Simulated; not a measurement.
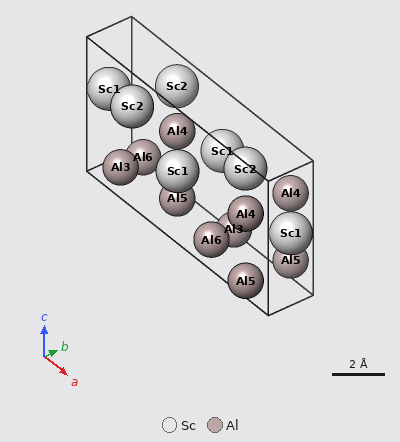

The structure as given in the input (spheres-only view of the cell 2 times as large as that of the calculation, set on its symmetry axes, seen slightly off an axis; atoms are numbered from 1 in the order of the input). An atom can appear more than once, as a periodic image.

# Single-point calculation of ScAl$_{2}$

The run: single-point calculation of ScAl$_{2}$ (Cm, 6 atoms in the cell). Method and program: DFT PBEsol, scalar-relativistic, plane waves, PAW, no spin polarisation.

The structure derives from a Materials Project entry. It belongs to a series of runs on one base structure; here: atom 1 (Sc) moved -0.200 A along Cartesian [1 -1 0]. Figures and captions count atoms from 1; the log counts them from 0 in places.

## The input
```yaml
crystal:
  lattice:
    - [0.0, 3.7634024216, 3.7634024216]
    - [3.7634024216, 0.0, 3.7634024216]
    - [3.7634024216, 3.7634024216, 0.0]
  atoms:
    - { symbol: Sc, position: [0.5375780585, 0.4624219415, 0.5] }
    - { symbol: Sc, position: [0.75, 0.75, 0.75] }
    - { symbol: Al, position: [0.125, 0.125, 0.125] }
    - { symbol: Al, position: [0.625, 0.125, 0.125] }
    - { symbol: Al, position: [0.125, 0.625, 0.125] }
    - { symbol: Al, position: [0.125, 0.125, 0.625] }
basis:
  ecutwfc: 420
kpoints:
  mp_grid: { grid: [12, 12, 12] }
hamiltonian:
  xc: pbesol
scf:
  occupations: { method: gaussian, width: 0.15 }
output:
  forces: true
  stress: true
  eigenvalues: true
  write_density: true
  write_potential: true
  elf: true
  volumetric_format: npy
```

Launch command:
```bash
dft run input.yaml --threads 1 --pin off --max-ram 2560MiB --backend cpu --events-out ev --progress --plain --runs-dir out
```

## Output
```
Engine: dft, x86_64-unknown-linux-gnu
Pseudopotentials: kind: paw
Pseudopotential: Sc, paw, valence charge 11, recommended cutoff 420 eV (normal), Sc.paw
Pseudopotential: Al, paw, valence charge 3, recommended cutoff 420 eV (normal), Al.paw
Functional definition: PBEsol
  exchange = pbesol_x
  correlation = pbesol_c
Crystal: 6 atoms, lattice volume = 106.604 Å³
Basis set: ecut = 420 eV, 2085 PW (Γ), exchange–correlation on 72×72×72 points (8 copies of the dense FFT grid, shifted against one another)
Bands: 23, of which v1, the nominal top of the filled ones, is band 17 counted from 1 (16 counted from 0)
Symmetry: 2 space group operations
Space group: Cm (ITA 8), of the structure as read, at distance tolerance 4.7e-5 Å
k-points: 476 of 1728 (time reversal used)
Non-local potential: Sc, projectors of the file, l = 0: 3, l = 1: 2, l = 2: 3, l = 3: 1
Non-local potential: Al, projectors of the file, l = 0: 2, l = 1: 2, l = 2: 1
PAW form: soft (Blöchl's): semilocal exchange-correlation on the pseudo side does not see the compensation charge
PAW frozen core: Sc, regenerated for the run's functional, and the local potential with it (the file was generated under x = pbe(κ = 0.804, μ = 0.2195149727645171), c = pbe(β = 0.06672455060314922))
PAW frozen core: Al, regenerated for the run's functional, and the local potential with it (the file was generated under x = pbe(κ = 0.804, μ = 0.2195149727645171), c = pbe(β = 0.06672455060314922))
PAW one-centre angular grid: Sc, 590 points (default); XC on 64 Gauss nodes
PAW one-centre angular grid: Al, 110 points (default); XC on 64 Gauss nodes
Initial density: superposition of atomic densities (neutral atoms: chi_scale 0, normalization atom), corrected by the library's trained network
Initial wavefunctions: pseudopotential atomic-orbital guess
Functional: x = pbesol(κ = 0.804, μ = 0.12345679012345678), c = pbesol(β = 0.046)
SCF iter   1: F=—  HF=-6323.796545 eV  |F-HF|=—  |Δ(HF+E_count)|=         —  Δρ=3.32e-3  dr2=1.25e-2  ethr=1.77e-3  ⟨swp⟩=6.0  Hψ=57043  notcnv=0
preconditioner: auto → Kerker (q_TF=auto, 2.255 Å⁻¹)  [metal: Δε(μ)=0.002 eV  Ē_g=5.070 eV  σ=0.150 eV  W_gap=0.01  n_scr=14 (ndim 8)  ℏωp=15.3 eV  f_vac=0.000  D(μ)=3.74/eV (n_scr^D=26)]
SCF iter   2: F=—  HF=-6323.793866 eV  |F-HF|=—  |Δ(HF+E_count)|=   2.68e-3  Δρ=1.42e-3  dr2=2.10e-3  ethr=3.69e-5  ⟨swp⟩=2.3  Hψ=21992  notcnv=0
SCF iter   3: F=—  HF=-6323.793449 eV  |F-HF|=—  |Δ(HF+E_count)|=   4.18e-4  Δρ=3.79e-4  dr2=1.89e-4  ethr=6.17e-6  ⟨swp⟩=3.0  Hψ=19296  notcnv=0
SCF iter   4: F=—  HF=-6323.793429 eV  |F-HF|=—  |Δ(HF+E_count)|=   2.01e-5  Δρ=7.34e-5  dr2=5.91e-6  ethr=5.55e-7  ⟨swp⟩=2.1  Hψ=13620  notcnv=0
SCF iter   5: F=—  HF=-6323.793451 eV  |F-HF|=—  |Δ(HF+E_count)|=   2.24e-5  Δρ=1.51e-5  dr2=2.60e-7  ethr=1.74e-8  ⟨swp⟩=2.9  Hψ=18377  notcnv=0
SCF iter   6: F=-6323.793451 eV  HF=-6323.793451 eV  |F-HF|=5.95e-9  |Δ(HF+E_count)|=   1.62e-8  Δρ=3.71e-6  dr2=1.39e-8  ethr=2.94e-10  ⟨swp⟩=11.3  Hψ=67162  notcnv=0
SCF 1 converged in 6 iterations: F = -6323.793451 eV  dr2 = 1.39e-8
  greatest PAW one-centre occupation: 0.998 electrons in one spin orbital (limit 2), on the Sc atom at site 0 (counted from 0), in its partial waves of l = 0
```

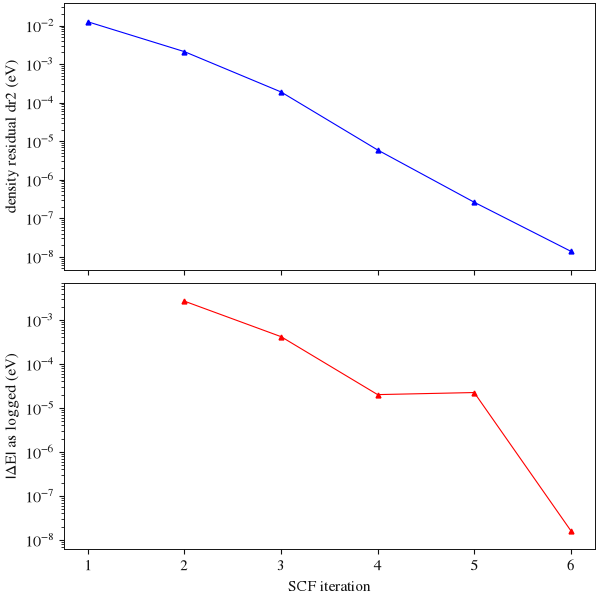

Convergence of the self-consistent field: density residual dr2 and size of the energy change against the SCF iteration. The residual falls at every step.

```
SCF converged after 6 iterations
Free energy (F): -6323.793451 eV
Harris-Foulkes:  -6323.793451 eV  (|F-HF|=5.95e-9)
Internal energy: -6323.750780 eV  (E = F + TS)
E sigma→0 (E₀):  -6323.772115 eV
Entropy (-TS):   -0.042671 eV (-7.112 meV/atom)
Fermi energy:    9.077611 eV
--- Per-component energies (eV) ---
  E_band       = -282.976122
  E_kinetic    = 617.985306
  E_local      = -1949.539499  (includes V_loc(G=0)·N_el)
  E_nonlocal   = 210.279302
  E_hartree    = 731.289449
  E_xc         = -366.596317
  E_vxc        = -376.701284  (∫ρ·V_xc dr)
  E_paw        = -3684.172858  (= ΣΔE_a)
  E_vpaw       = -247.580806  (= ΣTr[D̂ρ^β])
  E_aug_tail   = 0.000011  (compensation charges beyond the density's cutoff)
  E_ewald      = -1883.330778
  E_core_change = 0.334606  (= ΣΔE_core)
  E_smearing   = -0.042671  (= −TS)
  E_closure    = 0.000000  (closes the sum)
  Σ components = -6323.793451   (vs F -6323.793451, Δ=0.00e0)
--- Forces (eV/Å), atoms counted from 1 ---
  atom   1  Sc     0.74246531    -0.74246531    -0.02996525
  atom   2  Sc    -0.19086024     0.19086024    -0.04996525
  atom   3  Al    -0.18525991     0.13346287     0.03926089
  atom   4  Al    -0.11677872     0.11677872    -0.02969684
  atom   5  Al    -0.11610444     0.11610444     0.03110518
  atom   6  Al    -0.13346287     0.18525991     0.03926089
  max |Σ_I F_I| component: 8.86e-7 eV/Å
--- Stress (GPa, compression-positive) ---
        0.603567      -0.324946       0.170474
       -0.324946       0.603567      -0.170474
        0.170474      -0.170474       0.244698
  P = ⅓ Tr σ = 0.4839 GPa (4.839 kbar)
--- Band table (eV; the first three rows and the last of 476) ---
  k-point 0: bands = ["-39.9979", "-39.9483", "-18.8203", "-18.7723", "-18.7513", "-18.6858", "-18.6635", "-18.6266", "-0.6441", "5.0629", "6.5237", "6.5404", "6.5558", "6.5933", "6.6296", "6.7571", "7.3733", "7.4094", "9.4156", "11.0814", "11.1210", "11.2880", "11.9714"]
  k-point 1: bands = ["-39.9974", "-39.9488", "-18.8207", "-18.7728", "-18.7521", "-18.6851", "-18.6632", "-18.6262", "-0.5925", "4.8107", "6.1104", "6.2811", "6.3360", "6.8116", "6.8263", "7.2041", "7.5057", "7.5848", "9.6273", "10.9748", "11.1340", "11.2634", "11.9496"]
  k-point 2: bands = ["-39.9960", "-39.9502", "-18.8218", "-18.7741", "-18.7544", "-18.6832", "-18.6625", "-18.6250", "-0.4401", "4.2141", "5.8043", "5.9985", "6.0456", "6.9199", "6.9565", "7.7493", "7.8747", "8.0305", "10.1015", "10.6681", "11.1968", "11.2462", "11.8023"]
  k-point 475: bands = ["-39.9830", "-39.9632", "-18.8206", "-18.8027", "-18.7343", "-18.7069", "-18.6341", "-18.6278", "1.4791", "1.4835", "4.9447", "4.9502", "5.5174", "5.5341", "9.1854", "9.2738", "9.6525", "9.8710", "9.8876", "10.0025", "10.1275", "10.2440", "12.1229"]
```

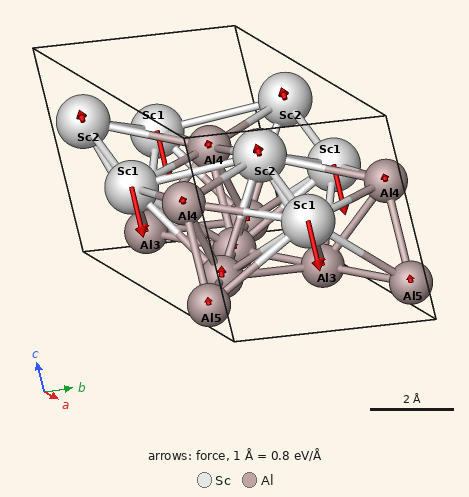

Forces on the atoms as red arrows (ball-and-stick view of the cell 2 times as large as that of the calculation, set on its symmetry axes, seen slightly off an axis; atoms are numbered from 1 in the order of the input). The largest act on Sc1 (1.05 eV/Å). The geometry is not a stationary point of this energy.

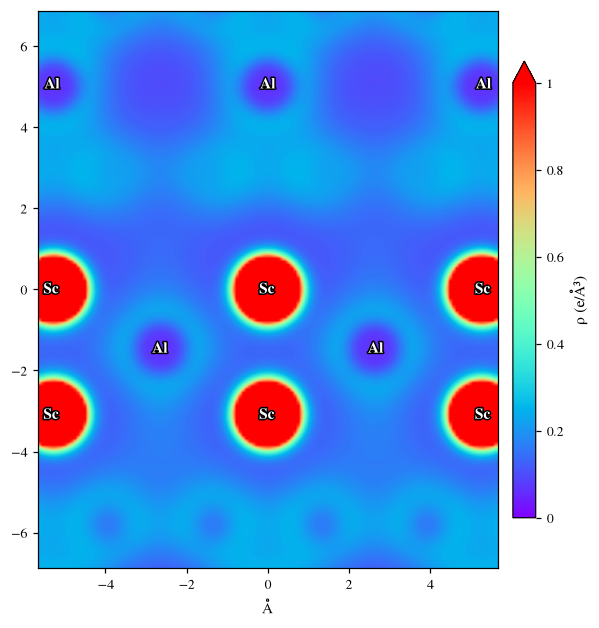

Valence electron density on the (101) plane of the conventional cell. The section cuts through Sc and Al sites. Sc–Sc (3.10 Å): ρ is about 0.13 e/Å³ halfway. Sc–Al (3.04 Å): ρ is about 0.16 e/Å³ halfway. Sc–Al (3.12 Å): ρ at the midpoint is about 0.15 e/Å³. Away from the nuclei the density in this plane falls to 0.1 e/Å³ at its lowest. Core electrons are frozen (PAW), so the fields are smoothed inside the atomic spheres.

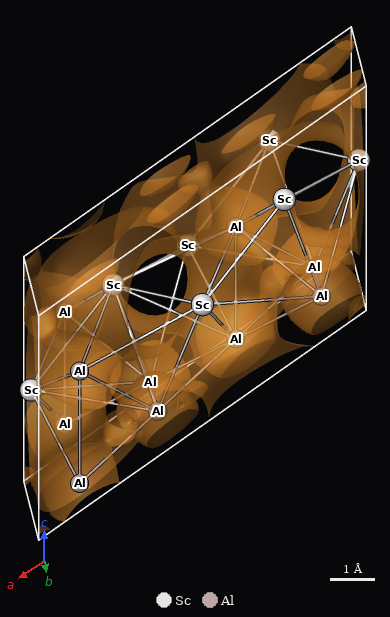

Isosurface of the ELF at 0.55 (orange), seen at an oblique angle. Only the valence region is drawn (cores and ρ < 0.01 e/Å³ removed). Sticks mark near contacts. The outline is the cell set on symmetry axes. Values along the shortest contacts: Al–Al (2.66 Å): the ELF peaks at about 0.70 between the atoms. Sc–Al (2.95 Å): the ELF is about 0.35 at the midpoint (metallic bonding.

## Results in brief

| quantity | value |
| --- | --- |
| outcome | converged |
| space group (tolerance 0.01 Å) | Cm (8) |
| electrons treated | 34 |
| free energy | −6323.7935 eV |
| Fermi energy | 9.078 eV |
| gap on the k-point mesh | none (metallic) |
| pressure | 0.48 GPa |
| largest force (length of the vector) | 1.050 eV/Å |
| hardware | 1 thread of AMD EPYC (Zen 3), 192 GiB of memory available, shared host |
| wall time | 2.3 min |
| peak memory | 1.1 GiB |
